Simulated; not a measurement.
# Ru_Al in Al2O3 (R-3c), charge 0, part 2 of 2

How does the lattice of Al2O3 (R-3c) respond to Ru_Al at charge 0, and which states lie at the filling edge? The model is a cell of 80 host atoms with 1 Al taken out and 1 Ru put in.

Plane-wave PAW DFT, PBEsol; relaxation and single points of a defect supercell.

So far: Starting point; Relaxation, PBEsol.

## (2) Relaxation, PBEsol (continued)

Level of this step: plane-wave PAW DFT, PBEsol; relaxation of all atoms of a defect supercell; PAW set soft_1.

Relaxation path:

| step | energy less that of the first step (eV) | largest force component (eV/Å) |
| --- | --- | --- |
| 1 | 0.0000 | 4.2043 |
| 2 | -2.6918 | 1.4408 |
| 3 | -3.1951 | 1.2796 |
| 4 | -3.5954 | 0.3307 |
| 5 | -3.6033 | 0.6059 |
| 6 | -3.4952 | 0.8071 |
| 7 | -3.6386 | 0.1984 |
| 8 | -3.6411 | 0.0677 |
| 9 | -3.6403 | 0.0855 |
| 10 | -3.6419 | 0.0110 |

Relaxation steps 6, 9 were tried and not accepted.

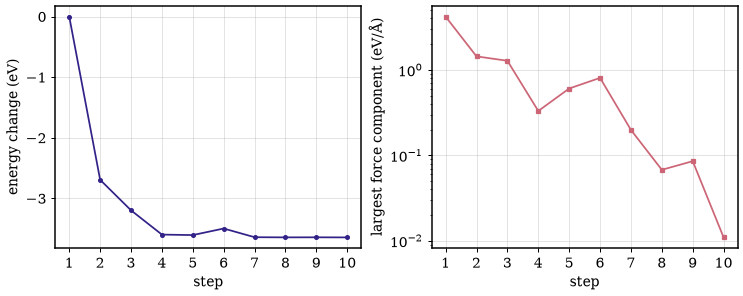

Energy and largest force along the relaxation.

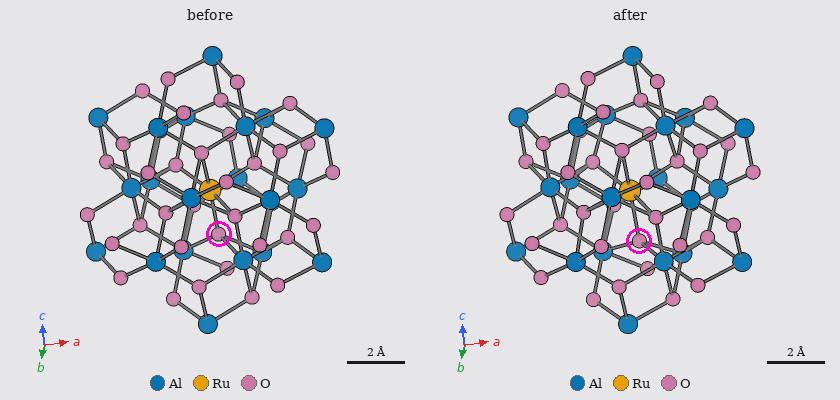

Before and after: the atoms that start within 5 Å of the centre. O26, which moves most, is ringed if it is among them.

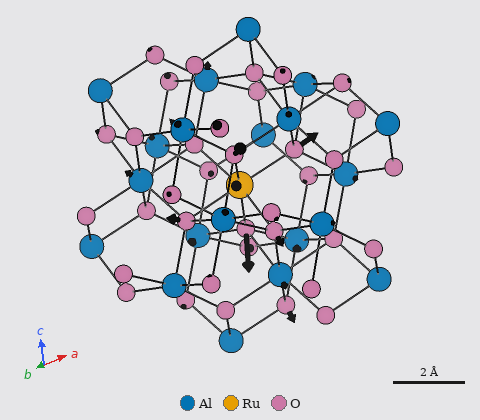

Displacements in the relaxation from the typed sites near the centre, exaggerated, the mean shift taken out; the longest in the cell stands for 0.26 Å.

The atoms that moved most (Å, from the sites as typed, ahead of the random displacement, the mean shift of all atoms taken out):

| atom | dx | dy | dz | length |
| --- | --- | --- | --- | --- |
| O26 | -0.109 | 0.225 | 0.052 | 0.255 |
| O18 | 0.111 | -0.069 | -0.171 | 0.215 |
| O20 | -0.059 | -0.143 | 0.033 | 0.159 |
| O49 | 0.113 | -0.015 | 0.044 | 0.122 |
| O25 | -0.051 | -0.053 | -0.040 | 0.083 |
| Ru2 | -0.037 | 0.016 | 0.062 | 0.074 |
| O79 | 0.000 | 0.071 | -0.007 | 0.071 |
| O47 | 0.015 | 0.053 | -0.037 | 0.067 |

The largest force component ends at 0.0110 eV/Å, within the tolerance of 0.02 eV/Å. The energy fell by 3.64 eV, counted from the randomly displaced start.

Neighbours of Ru2 at the end:

| atom | distance (Å) |
| --- | --- |
| O20 | 1.980 |
| O49 | 1.991 |
| O25 | 2.054 |
| O26 | 2.056 |
| O47 | 2.084 |
| O18 | 2.242 |
| Al1 | 2.737 |
| Al33 | 2.829 |
| Al63 | 2.836 |
| Al53 | 2.872 |

## (3) Levels and charges at this geometry

The relaxed structure is kept and the sampling changed to a 2×2×2 shifted mesh. This run also reports how far each state near the gap is spread, and the spin density at the nuclei.

The sampling is now a 2×2×2 shifted mesh.

q0_M3.point/input.yaml reads:

```yaml
crystal:
  checkpoint: "../q0_M3.relax.run"
  host: checkpoint
basis:
  ecutwfc: 420
  xc_grid: 2
hamiltonian:
  xc: pbesol
  pseudopotentials: { kind: paw, paw: { folder: soft_1 }, xc_functional: pbe }
kpoints:
  mp_grid: { grid: [2, 2, 2], shift: [0.5, 0.5, 0.5] }
magnetization:
  spin_polarized: true
  initial_magnetization: 3
  spin_locking: { lock_magnetization: hard }
scf:
  occupations: { method: fermi_dirac, width: 0.01 }
  max_iter: 60
output:
  forces: true
  eigenvalues: true
  charged_corrections:
    epsilon: [3.29, 3.29, 3.26]
    static_epsilon: [9.66, 9.66, 11.75]
    defect_position: [0.426023, 0.426023, 0.426023]
  eigenstates: { localisation: true }
  populations: true
  efg: {}
checkpoint:
  read: "../q0_M3.relax.run"
  write: "../q0_M3.point.run"
  compress: false
  write_wavefunctions: false
  write_every: 100000
```

The run is started by

```
$ dft run input.yaml --threads 4 --pin off --max-ram 15073MiB --backend cpu --events-out ev --progress --plain --runs-dir out
```

Numbers of over 12 decimals in the logs are rounded to 6 here.

The program printed:

```text
[...]
crystal.checkpoint: the structure is that of <dir>, a `relax` run, at its step 10: its result, under pbesol at a charge of 0 e; 80 atoms read, 1 with a starting moment; crystal.structure_sha256 for this input is
Ru: output.efg is read without spin–orbit coupling, which moves field gradients at and beside such atoms by some per cent and up to a factor of two; PAW files take it under magnetization.noncollinear and magnetization.spin_orbit
[...]
Crystal: 80 atoms, lattice volume = 684.717 Å³
Basis set: ecut = 420 eV, 13355 PW (Γ), exchange–correlation on 144×144×144 points (8 copies of the dense FFT grid, shifted against one another)
Bands: 280, of which v1, the nominal top of the filled ones, is band 199 counted from 1 (198 counted from 0)
Symmetry: 1 space group operations
[...]
k-points: 4 of 8 (time reversal used)
[...]
Stability of the state it starts from, as read at its close in the collinear treatment: not read negative (Ritz values of 1 − χ₀K, real part plus size of imaginary part, from 0.20 to 0.51, by its mixing steps under no symmetry); [...]
Starting moments: Σ|m| = 3 μB on 1 of 80 sites; this step starts from the density that it was given
[...]
iter 1 solved again at ethr=1.95e-7 eV; its pass at ethr=3.10e-3 eV (dr2=7.74e-4 eV) is discarded
[...]
SCF iter   9: F=-49114.083123 eV  HF=-49114.083123 eV  |F-HF|=8.06e-9  |Δ(HF+E_count)|=  7.71e-10  Δρ=1.27e-6 (↑7.23e-7 ↓1.27e-6)  dr2=1.45e-8  dr2_m=2.26e-9  M=3.000 μB ∫|m|=3.040 μB  ethr=2.52e-11  ⟨swp⟩=8.6  Hψ=8192  notcnv=0
SCF 1 converged in 9 iterations: F = -49114.083123 eV  dr2 = 1.45e-8
[...]
SCF converged after 9 iterations
[...]
Magnetization: 3.0000 μB (200.0000 up, 197.0000 down)
Absolute magnetization: 3.0409 μB (∫|ρ↑−ρ↓|, with the PAW one-centre terms)
[...]
Per-site moments (μB) at R_I (Å): [(0.000100459, 0.762078), (1.689914, 0.816866), (8.891714294734492e-5, 0.766375), [... 77 left out ...]
Free energy (F): -49114.083123 eV
[...]
Internal energy: -49114.083111 eV  (E = F + TS)
E sigma→0 (E₀):  -49114.083117 eV
Entropy (-TS):   -0.000012 eV (-0.000 meV/atom)
Fermi energy:    10.986333 (↑ 11.928746, ↓ 10.344615) eV
[...]
--- Forces (eV/Å), atoms counted from 1 ---
  atom   1  Al    -0.00209309    -0.00447632     0.00885897
  atom   2  Ru     0.00318395    -0.00209622    -0.02036916
  [... 15 atoms left out ...]
  atom  18  O      0.00281067     0.00989437     0.02233746
  [... 1 atom left out ...]
  atom  20  O     -0.00582812     0.00477560     0.00315939
  [... 4 atoms left out ...]
  atom  25  O      0.00946945     0.00444257     0.00127904
  atom  26  O      0.00038782     0.00982419     0.00260289
  [... 20 atoms left out ...]
  atom  47  O     -0.00250831     0.00043117    -0.00944582
  [... 1 atom left out ...]
  atom  49  O      0.00746729    -0.01552813     0.00876299
  [... 3 atoms left out ...]
  atom  53  Al    -0.01306369    -0.00142297     0.00737626
  [... 9 atoms left out ...]
  atom  63  Al     0.00106727     0.00009037     0.00041702
  [... 17 atoms left out ...]
  max |Σ_I F_I| component: 1.64e-5 eV/Å
--- PAW observables at the nuclei: V_zz in 10²¹ V/m², potentials from the cell's mean, atoms counted from 1 ---
  atom   1  Al V_zz =    +1.071990   η = 0.4368   by run symmetry: allowed
            electrostatic potential = -1231.694332 V   contact ρ = 10081.742294 e/Å³   contact ρ_s (e/Å³): all electrons +0.011909, valence +0.012249
  atom   2  Ru V_zz =   -16.105182   η = 0.8914   by run symmetry: allowed
[...]
atom  18  O  V_zz =    -4.193825   η = 0.4616   by run symmetry: allowed
[...]
atom  20  O  V_zz =    +4.104893   η = 0.4303   by run symmetry: allowed
[...]
atom  25  O  V_zz =    -3.888322   η = 0.9410   by run symmetry: allowed
[...]
atom  26  O  V_zz =    -3.666499   η = 0.5859   by run symmetry: allowed
[...]
atom  47  O  V_zz =    -4.978990   η = 0.4207   by run symmetry: allowed
[...]
atom  49  O  V_zz =    -5.192700   η = 0.7817   by run symmetry: allowed
[...]
atom  53  Al V_zz =    +0.515368   η = 0.6068   by run symmetry: allowed
[...]
atom  63  Al V_zz =    -0.660849   η = 0.5418   by run symmetry: allowed
[...]
--- Band table (eV; the first three rows and the last of 8) ---
[...]
[... further k-points left out ...]
--- Löwdin populations: 80 sites ---
  site symbol       q [e]    m [muB]
     0     Al      1.7750     0.0029
     1     Ru     14.7270     2.3246
  [... 15 atoms left out ...]
    17      O      6.7798     0.1371
  [... 1 atom left out ...]
    19      O      6.7146     0.0775
  [... 4 atoms left out ...]
    24      O      6.7199     0.0526
    25      O      6.7723     0.1972
  [... 20 atoms left out ...]
    46      O      6.7315     0.0446
  [... 1 atom left out ...]
    48      O      6.7179     0.0636
  [... 3 atoms left out ...]
    52     Al      1.7655     0.0007
  [... 9 atoms left out ...]
    62     Al      1.7680    -0.0003
  [... 17 atoms left out ...]
  spilling = 0.007738 (of n_electrons = 397.000000)
```

Run time: 2.2 min. Hardware: 4 threads of Arm Neoverse V2, shared host; peak memory 4.1 GiB; 8.1 min of CPU time.

In the SCF lines HF is the Harris–Foulkes energy and dr2 the Hartree energy of the density residual, in eV; the loop may stop once dr2 is under the threshold and the program's other checks hold. Hψ counts applications of the Hamiltonian.

Under PBEsol at a 2×2×2 shifted mesh the largest force component on this structure is 0.02 eV/Å.

From eigenstates.tsv, first k-point; energies on the run's zero. The participation number counts the atoms that a state is spread over, of 80; bands count from 0.

| spin | band | energy (eV) | occupation | participation | largest share on | share |
| --- | --- | --- | --- | --- | --- | --- |
| down | 191 | 7.550 | 1.00 | 43.7 | O40 | 0.05 |
| down | 192 | 7.572 | 1.00 | 43.9 | O47 | 0.04 |
| down | 193 | 7.664 | 1.00 | 30.9 | O18 | 0.11 |
| down | 194 | 7.733 | 1.00 | 50.0 | O76 | 0.03 |
| down | 195 | 7.827 | 1.00 | 20.1 | O18 | 0.14 |
| down | 196 | 10.245 | 1.00 | 2.0 | Ru2 | 0.70 |
| down | 197 | 10.443 | 0.00 | 1.9 | Ru2 | 0.72 |
| down | 198 | 10.597 | 0.00 | 1.9 | Ru2 | 0.72 |
| down | 199 | 12.975 | 0.00 | 2.4 | Ru2 | 0.62 |
| down | 200 | 13.231 | 0.00 | 2.6 | Ru2 | 0.60 |
| down | 201 | 14.188 | 0.00 | 79.2 | O29 | 0.02 |
| up | 194 | 7.716 | 1.00 | 50.1 | O80 | 0.03 |
| up | 195 | 7.758 | 1.00 | 39.7 | O79 | 0.06 |
| up | 196 | 8.767 | 1.00 | 2.6 | Ru2 | 0.61 |
| up | 197 | 8.883 | 1.00 | 2.5 | Ru2 | 0.62 |
| up | 198 | 9.406 | 1.00 | 2.2 | Ru2 | 0.66 |
| up | 199 | 11.533 | 1.00 | 2.9 | Ru2 | 0.55 |
| up | 200 | 12.342 | 0.00 | 2.9 | Ru2 | 0.56 |
| up | 201 | 14.160 | 0.00 | 79.2 | O29 | 0.02 |
| up | 202 | 15.628 | 0.00 | 77.8 | O25 | 0.02 |
| up | 203 | 16.672 | 0.00 | 74.3 | O56 | 0.02 |
| up | 204 | 16.757 | 0.00 | 69.8 | Ru2 | 0.03 |

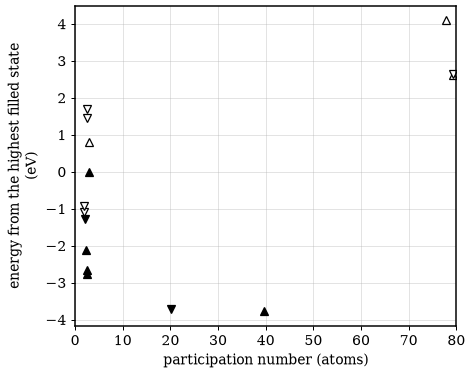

States next to the filling edge at the first k-point: energy against spread. Filled marks are occupied, open marks empty; triangles up and down are the spins.

Under PBEsol at the first k-point of a 2×2×2 shifted mesh, the highest filled state is spin up, spread over 3 of 80 atoms, and the lowest empty one, 1.09 eV below it, is spin down, spread over 2 of 80 atoms.

Löwdin populations of the atoms near the centre, and their excess over far atoms of the same element, which can also hold differences between inequivalent host sites (the log counts sites from 0):

| atom | distance from the centre (Å) | electrons | excess |
| --- | --- | --- | --- |
| Ru2 | 0.07 | 14.727 | - |
| O49 | 1.98 | 6.718 | -0.056 |
| O20 | 2.01 | 6.715 | -0.060 |
| O25 | 2.04 | 6.720 | -0.054 |
| O47 | 2.04 | 6.732 | -0.043 |
| O26 | 2.10 | 6.772 | -0.002 |
| O18 | 2.18 | 6.780 | 0.006 |
| Al1 | 2.68 | 1.775 | 0.030 |

The largest moments in the atoms' spheres: Ru2 1.69, O26 0.15, O18 0.11, O20 0.06, O49 0.05, O25 0.04 μB.

Contact couplings A = (2/3) μ0 ge μB gN μN ρs / (2S h), for each element's most abundant magnetic isotope:

| atom | isotope | distance from the centre (Å) | contact spin density (e/Å³) | A (MHz) |
| --- | --- | --- | --- | --- |
| Ru2 | 101Ru | 0.07 | -3.98 | 45.3 |
| O18 | 17O | 2.18 | 0.963 | -28.8 |
| O26 | 17O | 2.10 | 0.939 | -28.1 |
| O47 | 17O | 2.04 | 0.270 | -8.1 |
| O25 | 17O | 2.04 | 0.246 | -7.4 |
| O20 | 17O | 2.01 | 0.196 | -5.9 |
| O49 | 17O | 1.98 | 0.173 | -5.2 |
| Al34 | 27Al | 3.53 | 0.0839 | 4.8 |
| Al64 | 27Al | 3.55 | 0.0803 | 4.6 |
| Al21 | 27Al | 3.28 | 0.0576 | 3.3 |

From the caveats of place-levels on the PBEsol run of this state at a 2×2×2 shifted mesh, each cut to its opening words:

- charge 0 (3 μB): its moments are held at its close (magnetization.spin_locking), by a field of 0.546 eV a Bohr magneton, and its energy and levels are of the state that this [...]

## (4) Outcome

| Property | Result |
| --- | --- |
| charge | 0 |
| total moment | 3.00 μB, locked in the input |
| energy over the lowest state of this charge, uncorrected | 1.96 eV |
| energy gained in the first finished relaxation of this state as set up | 3.64 eV, from the randomly displaced start |
| largest displacement from the ideal sites | 0.26 Å |
| neighbours of Ru2 | O 1.98, O 1.99, O 2.05, O 2.06, O 2.08, O 2.24 Å |
| move of Ru2 off its site | 0.07 Å |
| highest filled state at the first k-point | spin up, spread over 3 of 80 atoms |
| lowest empty state at the first k-point | 1.09 eV below it, spin down, spread over 2 of 80 atoms |
| largest moment in an atom's sphere | 1.69 μB on Ru2 |
| largest contact hyperfine coupling | 45 MHz (101Ru, Ru2) |

In words: At charge 0 the cell relaxes by 3.64 eV from its start (a figure that depends in part on that start) in its first finished relaxation; after the last one (PBEsol) atoms stand up to 0.26 Å from the ideal sites; at the first k-point the highest filled state is spread over 3 of 80 atoms and the lowest empty one lies 1.09 eV below it. place-levels (PBEsol) holds charge 0 at 1 μB (lowest), 3 μB (1.96 eV over the lowest) and 5 μB (3.09 eV over the lowest), and puts (+1/0) at 1.93 eV and (0/−1) at 3.36 eV above the valence top, with a gap of 6.04 eV. Another run of this charge, with another spin or start, lies 1.96 eV lower under PBEsol at a 2×2×2 shifted mesh, so this is not the ground state. The energy fell by 3.642 eV from the randomly displaced start; against the sites as typed, O26 ends farthest off, by 0.26 Å, once the mean shift is taken out. What this leaves open: PBEsol makes the gap too small and tends to spread out bound carriers; spin–orbit coupling, which can matter with heavy atoms, is left out.

[Logs are printed without paths, hosts, clocks, repeated set-up lines and the standing remarks that a program may print on its own settings, such as how far it seeks lower states.]

[Hosts, paths, dates, database ids (printed as entryN), source tags and the programs' standing remarks are cut or masked in the printed files.]

[A defect's name tells the site on which it was built; relaxed atoms can leave that site.]

[For some hosts the program warned that the k-mesh of the response run may be too coarse for force constants and the static dielectric constant; such warnings are not shown here.]
